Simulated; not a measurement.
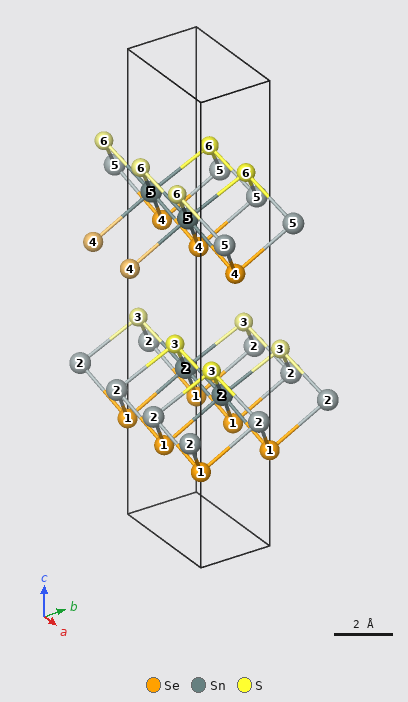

**Figure 1.** The structure as given in the input (ball-and-stick view of the 2 × 1 repeat of the cell, with the vacuum cut short, seen slightly off an axis; neighbours outside the cell are drawn fainter; atoms are numbered from 1 in the order of the input).

# SnSeS: single-point calculation

The run: single-point calculation of SnSeS (slab, 6 atoms in the cell). Method and program: DFT, PBE, dispersion d3bj, plane waves, norm-conserving potentials, no spin polarisation.

The structure derives from a Materials Project entry. Figures and captions count atoms from 1; the log counts them from 0 in places.

**Input file**
```yaml
crystal:
  lattice:
    - [3.7452215582, 0.0, 0.0]
    - [-1.8726107791, 3.2434570122, 0.0]
    - [0.0, 0.0, 23.6676266893]
  atoms:
    - { symbol: Se, position: [0.0, 0.0, 0.1901331324] }
    - { symbol: Sn, position: [0.3333333333, 0.6666666667, 0.2586069] }
    - { symbol: S, position: [0.6666666667, 0.3333333333, 0.3204298194] }
    - { symbol: Se, position: [1.0, 0.5, 0.4776065422] }
    - { symbol: Sn, position: [1.3333333333, 1.1666666667, 0.5460803097] }
    - { symbol: S, position: [1.6666666667, 0.8333333333, 0.6079032291] }
basis:
  ecutwfc: 420
kpoints:
  mp_grid: { grid: [14, 14, 1] }
hamiltonian:
  xc: pbe
  dispersion: d3bj
  pseudopotentials: { kind: nc, accuracy: standard }
scf:
  occupations: { method: gaussian, width: 0.05 }
output:
  forces: true
  eigenvalues: true
efield:
  axis: 3
  dipole_correction: true
  ramp_width: 0.04
```

Machine: 4 threads of Arm Neoverse N1, 98 GiB of memory available, shared host.

Run as:
```bash
dft run input.yaml --threads 4 --pin off --max-ram 12288MiB --backend cpu --events-out ev --progress --plain --runs-dir out
```

**What the program printed**
```
Warning: basis.ecutwfc = 420 eV is below the records' recommended 1170.089609 eV, and the density's cutoff is lower with it unless basis.ecutrho_ratio is high enough to keep the records' density cutoff: compare with a run at a higher cutoff
Engine: dft, aarch64-unknown-linux-gnu
Pseudopotentials: kind: nc
Pseudopotential: Se, nc, valence charge 16, recommended cutoff 1170.089609 eV (normal), Se.nc.paw (PseudoDojo's, or run here from an input of PseudoDojo's; its table is named by hamiltonian.pseudopotentials.accuracy)
Pseudopotential: Sn, nc, valence charge 14, recommended cutoff 979.609905 eV (normal), Sn.nc.paw (PseudoDojo's, or run here from an input of PseudoDojo's; its table is named by hamiltonian.pseudopotentials.accuracy)
Pseudopotential: S, nc, valence charge 6, recommended cutoff 770 eV (normal), S.nc.paw (PseudoDojo's, or run here from an input of PseudoDojo's; its table is named by hamiltonian.pseudopotentials.accuracy)
Functional definition: PBE
  parameter kappa = 0.804
  parameter beta = 0.06672455060314922
  exchange = pbe_x(kappa = kappa, mu = beta*pi^2/3)
  correlation = pbe_c(beta = beta)
Crystal: 6 atoms, lattice volume = 287.502 Å³
Basis set: ecut = 420 eV, 5647 PW (Γ), exchange–correlation on 54×54×320 points (8 copies of the dense FFT grid, shifted against one another)
Bands: 44, of which v1, the nominal top of the filled ones, is band 36 counted from 1 (35 counted from 0)
Symmetry: 2 space group operations
Space group: Cm (ITA 8), of the structure as read, at distance tolerance 6.6e-5 Å
k-points: 57 of 196 (time reversal used)
Non-local potential: Se, projectors of the file, l = 0: 2, l = 1: 2, l = 2: 2
Non-local potential: Sn, projectors of the file, l = 0: 2, l = 1: 2, l = 2: 2, l = 3: 2
Non-local potential: S, projectors of the file, l = 0: 2, l = 1: 2, l = 2: 2
Initial density: superposition of atomic densities (neutral atoms: chi_scale 0, normalization atom)
Initial wavefunctions: pseudopotential atomic-orbital guess
Functional: x = pbe(κ = 0.804, μ = 0.2195149727645171), c = pbe(β = 0.06672455060314922)
SCF iter   1: F=—  HF=-11097.777198 eV  |F-HF|=—  |Δ(HF+E_count)|=         —  Δρ=3.91e-1  dr2=1.08e2  ethr=3.10e-3  p=-0.000 e·Å  D=-3.66e-5 V/Å  ΔV_dip=0.00 eV  dr2_dipole=1.11e-2  V_vac-E_F(+/−)=5.99/5.99 eV  ⟨swp⟩=8.1  Hψ=12326  notcnv=0  defer=14
efield: sawtooth ramp at fractional position 0.8790 (placed from the atoms, in the widest stretch of the axis that holds none; the zero of the levels goes with the place), width 0.0400; the density the first Hamiltonian is built on has a dipole p = -0.000 e·Å; the dipole correction subtracts the counter field D = -3.66e-5 V/Å, which shifts the + side's vacuum level by +0.00 eV against the − side's; the planar-averaged density in the ramp window peaks in size at 8.4e-5 e/Å³
preconditioner: auto → Resta (q_TF=auto, 2.166 Å⁻¹)  ε∞=2.3  [insulator: Δε(μ)=0.975 eV  Ē_g=13.964 eV  σ=0.050 eV  W_gap=1.00  n_scr=58 (ndim 8)  ℏωp=15.8 eV  f_vac=0.461  D(μ)=0.00/eV (n_scr^D=0)  ε∞_Penn≈2.3  vacuum switching on, ρ_ref=1.4e-2 e/Å³]
SCF iter   2: F=—  HF=-11048.733490 eV  |F-HF|=—  |Δ(HF+E_count)|=    4.90e1  Δρ=1.89e-1  dr2=2.24e1  ethr=3.10e-3  p=-0.040 e·Å  D=-2.53e-2 V/Å  ΔV_dip=0.60 eV  dr2_dipole=7.24e-1  V_vac-E_F(+/−)=7.17/6.57 eV  ⟨swp⟩=4.1  Hψ=6881  notcnv=0  defer=172
SCF iter   3: F=—  HF=-11053.014886 eV  |F-HF|=—  |Δ(HF+E_count)|=    4.28e0  Δρ=7.58e-2  dr2=5.82e2  ethr=3.10e-3  p=0.743 e·Å  D=4.68e-1 V/Å  ΔV_dip=-11.08 eV  dr2_dipole=5.48e2  V_vac-E_F(+/−)=-0.61/10.46 eV  ⟨swp⟩=6.8  Hψ=7949  notcnv=0  defer=71  recentre
SCF iter   4: F=—  HF=-11041.088543 eV  |F-HF|=—  |Δ(HF+E_count)|=    1.19e1  Δρ=4.42e-2  dr2=1.15e2  ethr=3.10e-3  p=-0.310 e·Å  D=-1.95e-1 V/Å  ΔV_dip=4.62 eV  dr2_dipole=7.71e1  V_vac-E_F(+/−)=8.47/3.85 eV  ⟨swp⟩=4.7  Hψ=5755  notcnv=0  defer=139
SCF iter   5: F=—  HF=-11037.237358 eV  |F-HF|=—  |Δ(HF+E_count)|=    3.85e0  Δρ=2.36e-2  dr2=1.64e0  ethr=3.10e-3  p=-0.152 e·Å  D=-9.57e-2 V/Å  ΔV_dip=2.26 eV  dr2_dipole=5.32e-1  V_vac-E_F(+/−)=8.55/6.30 eV  ⟨swp⟩=4.7  Hψ=3928  notcnv=0  defer=118
SCF iter   6: F=—  HF=-11036.998337 eV  |F-HF|=—  |Δ(HF+E_count)|=   2.39e-1  Δρ=1.10e-2  dr2=2.74e-1  ethr=2.28e-3  p=-0.135 e·Å  D=-8.48e-2 V/Å  ΔV_dip=2.01 eV  dr2_dipole=1.16e-1  V_vac-E_F(+/−)=8.47/6.47 eV  ⟨swp⟩=3.0  Hψ=3427  notcnv=0  defer=136
SCF iter   7: F=—  HF=-11036.930355 eV  |F-HF|=—  |Δ(HF+E_count)|=   6.80e-2  Δρ=5.42e-3  dr2=9.68e-2  ethr=3.81e-4  p=-0.076 e·Å  D=-4.80e-2 V/Å  ΔV_dip=1.14 eV  dr2_dipole=2.70e-2  V_vac-E_F(+/−)=7.55/6.42 eV  ⟨swp⟩=3.1  Hψ=3460  notcnv=0  defer=136
SCF iter   8: F=—  HF=-11036.909452 eV  |F-HF|=—  |Δ(HF+E_count)|=   2.09e-2  Δρ=1.44e-3  dr2=2.05e-2  ethr=1.34e-4  p=-0.006 e·Å  D=-3.70e-3 V/Å  ΔV_dip=0.09 eV  dr2_dipole=2.33e-3  V_vac-E_F(+/−)=6.65/6.57 eV  ⟨swp⟩=3.4  Hψ=3846  notcnv=0  defer=145
SCF iter   9: F=—  HF=-11036.906866 eV  |F-HF|=—  |Δ(HF+E_count)|=   2.59e-3  Δρ=5.32e-4  dr2=5.83e-3  ethr=2.84e-5  p=0.006 e·Å  D=3.71e-3 V/Å  ΔV_dip=-0.09 eV  dr2_dipole=2.85e-3  V_vac-E_F(+/−)=6.43/6.52 eV  ⟨swp⟩=1.5  Hψ=2744  notcnv=0  defer=152
SCF iter  10: F=—  HF=-11036.905992 eV  |F-HF|=—  |Δ(HF+E_count)|=   8.74e-4  Δρ=2.34e-4  dr2=4.64e-3  ethr=8.10e-6  p=0.012 e·Å  D=7.83e-3 V/Å  ΔV_dip=-0.19 eV  dr2_dipole=2.98e-3  V_vac-E_F(+/−)=6.36/6.54 eV  ⟨swp⟩=1.3  Hψ=2387  notcnv=0  defer=152
SCF iter  11: F=—  HF=-11036.905535 eV  |F-HF|=—  |Δ(HF+E_count)|=   4.57e-4  Δρ=2.11e-4  dr2=3.68e-3  ethr=6.45e-6  p=0.016 e·Å  D=9.93e-3 V/Å  ΔV_dip=-0.23 eV  dr2_dipole=2.23e-3  V_vac-E_F(+/−)=6.33/6.56 eV  ⟨swp⟩=1.1  Hψ=2346  notcnv=0  defer=153
SCF iter  12: F=—  HF=-11036.905119 eV  |F-HF|=—  |Δ(HF+E_count)|=   4.16e-4  Δρ=1.76e-4  dr2=2.95e-3  ethr=5.12e-6  p=0.018 e·Å  D=1.13e-2 V/Å  ΔV_dip=-0.27 eV  dr2_dipole=1.84e-3  V_vac-E_F(+/−)=6.32/6.59 eV  ⟨swp⟩=1.3  Hψ=2362  notcnv=0  defer=153
SCF iter  13: F=—  HF=-11036.903547 eV  |F-HF|=—  |Δ(HF+E_count)|=   1.57e-3  Δρ=1.11e-4  dr2=7.87e-5  ethr=4.10e-6  p=0.037 e·Å  D=2.34e-2 V/Å  ΔV_dip=-0.55 eV  dr2_dipole=2.13e-5  V_vac-E_F(+/−)=6.15/6.70 eV  ⟨swp⟩=2.9  Hψ=3460  notcnv=0  defer=158
SCF iter  14: F=—  HF=-11036.903411 eV  |F-HF|=—  |Δ(HF+E_count)|=   1.36e-4  Δρ=3.15e-5  dr2=9.12e-6  ethr=1.09e-7  p=0.037 e·Å  D=2.30e-2 V/Å  ΔV_dip=-0.55 eV  dr2_dipole=5.06e-6  V_vac-E_F(+/−)=6.15/6.70 eV  ⟨swp⟩=2.2  Hψ=3974  notcnv=0  defer=164
SCF iter  15: F=—  HF=-11036.903411 eV  |F-HF|=—  |Δ(HF+E_count)|=   1.84e-7  Δρ=1.73e-5  dr2=2.94e-6  ethr=1.27e-8  p=0.037 e·Å  D=2.35e-2 V/Å  ΔV_dip=-0.56 eV  dr2_dipole=1.03e-6  V_vac-E_F(+/−)=6.15/6.70 eV  ⟨swp⟩=2.0  Hψ=2865  notcnv=0  defer=164
SCF iter  16: F=—  HF=-11036.903411 eV  |F-HF|=—  |Δ(HF+E_count)|=   4.92e-8  Δρ=7.83e-6  dr2=6.53e-7  ethr=4.08e-9  p=0.037 e·Å  D=2.34e-2 V/Å  ΔV_dip=-0.55 eV  dr2_dipole=2.34e-7  V_vac-E_F(+/−)=6.15/6.70 eV  ⟨swp⟩=1.8  Hψ=2582  notcnv=0  defer=164
SCF iter  17: F=—  HF=-11036.903411 eV  |F-HF|=—  |Δ(HF+E_count)|=   1.39e-8  Δρ=3.35e-6  dr2=2.28e-7  ethr=9.07e-10  p=0.037 e·Å  D=2.34e-2 V/Å  ΔV_dip=-0.55 eV  dr2_dipole=1.20e-8  V_vac-E_F(+/−)=6.15/6.70 eV  ⟨swp⟩=2.0  Hψ=2906  notcnv=0  defer=164
SCF iter  18: F=-11036.903411 eV  HF=-11036.903411 eV  |F-HF|=6.44e-10  |Δ(HF+E_count)|=   1.71e-8  Δρ=1.09e-6  dr2=2.42e-9  ethr=1.39e-10  p=0.037 e·Å  D=2.34e-2 V/Å  ΔV_dip=-0.55 eV  dr2_dipole=3.30e-13  V_vac-E_F(+/−)=6.15/6.70 eV  ⟨swp⟩=15.4  Hψ=11905  notcnv=0
WARN: efield: at this solve's end the planar-averaged density reaches 1.17e-4 e/Å³ inside the ramp window [0.8368, 0.9613] (bound 1e-5 e/Å³); the window's nearer edge stands 5.42 Å from this solve's nearest atom along the axis. Its work functions, free energy, forces, stress, dipole, levels and responses can be off, and this figure does not tell by how much. The cell may have no vacuum along `efield.axis`. A short vacuum, a low `basis.ecutwfc` or `basis.ecutrho_ratio` and negative occupations (`scf.occupations.method`) can put density there. See the manual's quickstart, § The vacuum guard
SCF 1 converged in 18 iterations: F = -11036.903411 eV  dr2 = 2.42e-9
```

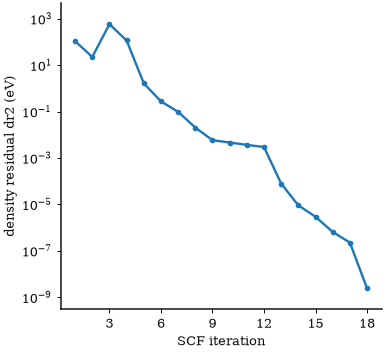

**Figure 2.** Convergence of the self-consistent field: density residual dr2 against the SCF iteration. The residual comes down, with one marked jump up, by a factor of about 25, at step 3.

```
SCF converged after 18 iterations
Free energy (F): -11036.903411 eV
Harris-Foulkes:  -11036.903411 eV  (|F-HF|=6.44e-10)
Internal energy: -11036.903411 eV  (E = F + TS)
E sigma→0 (E₀):  -11036.903411 eV
Fermi energy:    0.931630 eV
Dipole field:    D = 0.023416 V/Å  (p = 0.037205 e·Å, saw-weighted, corrected)
Work function:   Φ+ = 6.1487 eV (in doubt: plateau slope 2.8e-2 eV/Å)   Φ− = 6.7042 eV (in doubt: plateau slope 2.9e-2 eV/Å)
Levels:          The Fermi level and band energies are counted from a zero that moves with the ramp; work functions are not
Vacuum region:   at the solve's end the planar-averaged density reaches 1.17e-4 e/Å³ inside the ramp window [0.8368, 0.9613] (bound 1e-5 e/Å³)
--- Per-component energies (eV) ---
  E_band       = -1391.986782
  E_kinetic    = 6000.253865
  E_local      = -42628.534671  (includes V_loc(G=0)·N_el)
  E_nonlocal   = -3791.598328
  E_hartree    = 20351.842133
  E_xc         = -2576.666047
  E_vxc        = -1676.465838  (∫ρ·V_xc dr)
  E_efield     = 0.000436  (sawtooth field / dipole correction)
  E_vefield    = 0.671381  (∫n·V_field dr)
  E_ewald      = 11609.424620
  E_disp       = -1.625417  (pairwise vdW)
  E_smearing   = -0.000000  (= −TS)
  E_closure    = -0.000000  (closes the sum)
  Σ components = -11036.903411   (vs F -11036.903411, Δ=0.00e0)
--- Forces (eV/Å), atoms counted from 1 ---
  atom   1  Se    -0.00161336    -0.00093147     0.51341010
  atom   2  Sn     0.00233939     0.00135065    -0.40082644
  atom   3  S     -0.00535675    -0.00309272     0.03555302
  atom   4  Se     0.00771620     0.00445495     0.35105098
  atom   5  Sn    -0.00587693    -0.00339304    -0.45390652
  atom   6  S      0.00278535     0.00160812    -0.04557931
  max |Σ_I F_I| component: 2.98e-4 eV/Å
--- Band table (eV; the first three rows and the last of 57) ---
  k-point 0: bands = ["-42.0438", "-42.0340", "-41.8017", "-41.7803", "-41.7263", "-41.6410", "-41.5986", "-41.3391", "-41.2957", "-41.2546", "-20.8948", "-20.8934", "-20.7445", "-20.7300", "-20.7164", "-20.6555", "-20.6513", "-20.4946", "-20.4732", "-20.4609", "-13.7456", "-13.5013", "-12.1287", "-11.8964", "-5.3303", "-5.0507", "-0.9220", "-0.4823", "-0.4820", "-0.3979", "-0.2562", "-0.2546", "0.3074", "0.3083", "0.5548", "0.5551", "1.7995", "2.2717", "3.6628", "3.8824", "5.3457", "5.3460", "5.5808", "5.5815"]
  k-point 1: bands = ["-41.8335", "-41.8199", "-41.6804", "-41.6329", "-41.5776", "-41.5099", "-41.4514", "-41.2776", "-41.2234", "-41.1788", "-20.8304", "-20.8163", "-20.7239", "-20.7049", "-20.6927", "-20.5891", "-20.5658", "-20.4752", "-20.4517", "-20.4330", "-13.7012", "-13.4568", "-12.0900", "-11.8579", "-5.3428", "-5.0683", "-0.9309", "-0.8424", "-0.6122", "-0.5949", "-0.3844", "-0.3599", "0.0208", "0.2534", "0.3101", "0.5554", "2.0837", "2.4882", "3.9805", "4.2027", "5.2147", "5.4535", "5.4703", "5.6915"]
  k-point 2: bands = ["-41.8189", "-41.7082", "-41.6871", "-41.5712", "-41.4301", "-41.3658", "-41.3343", "-41.1098", "-40.9931", "-40.7905", "-20.8177", "-20.7395", "-20.7324", "-20.6818", "-20.6116", "-20.5577", "-20.4861", "-20.4651", "-20.4326", "-20.3307", "-13.5713", "-13.3266", "-11.9789", "-11.7474", "-5.4009", "-5.1398", "-1.6367", "-1.4054", "-0.8700", "-0.8174", "-0.6474", "-0.6355", "-0.3960", "-0.2076", "0.2863", "0.5296", "2.4588", "2.7551", "4.4072", "4.6615", "5.3024", "5.5825", "5.7342", "5.9685"]
  k-point 56: bands = ["-42.0311", "-41.9576", "-41.7966", "-41.7729", "-41.7569", "-41.5135", "-41.5053", "-41.4408", "-41.3472", "-41.2459", "-20.8790", "-20.8278", "-20.8172", "-20.7533", "-20.6856", "-20.6279", "-20.5866", "-20.5659", "-20.5042", "-20.4477", "-12.5688", "-12.3205", "-11.2420", "-11.0180", "-6.7202", "-6.4845", "-3.9934", "-3.7505", "-1.9885", "-1.9880", "-1.7545", "-1.6677", "-0.3639", "-0.1284", "-0.0359", "0.2088", "1.3245", "1.5801", "4.6633", "4.9080", "6.2177", "6.4390", "6.6473", "6.6958"]
```

**Key numbers**

- outcome: converged
- electrons treated: 72
- free energy: −11036.9034 eV
- Fermi energy: 0.932 eV
- gap on the k-point mesh: 0.75 eV
- largest force (length of the vector): 0.513 eV/Å
- wall time: 49 s (CPU time 3.2 min)
- peak memory: 0.76 GiB

Settings chosen away from the usual ones: kpoints.mp_grid.grid set to [14, 14, 1] (from [9, 9, 1]); hamiltonian.pseudopotentials set to {"kind": "nc", "accuracy": "standard"}. These settings are looser than, or depart from, a standard set-up, so the numbers are not reference values for this system. Notes on the run: the cutoff is below the recommended one; the density in the vacuum is higher than it should be, so vacuum levels may be off.
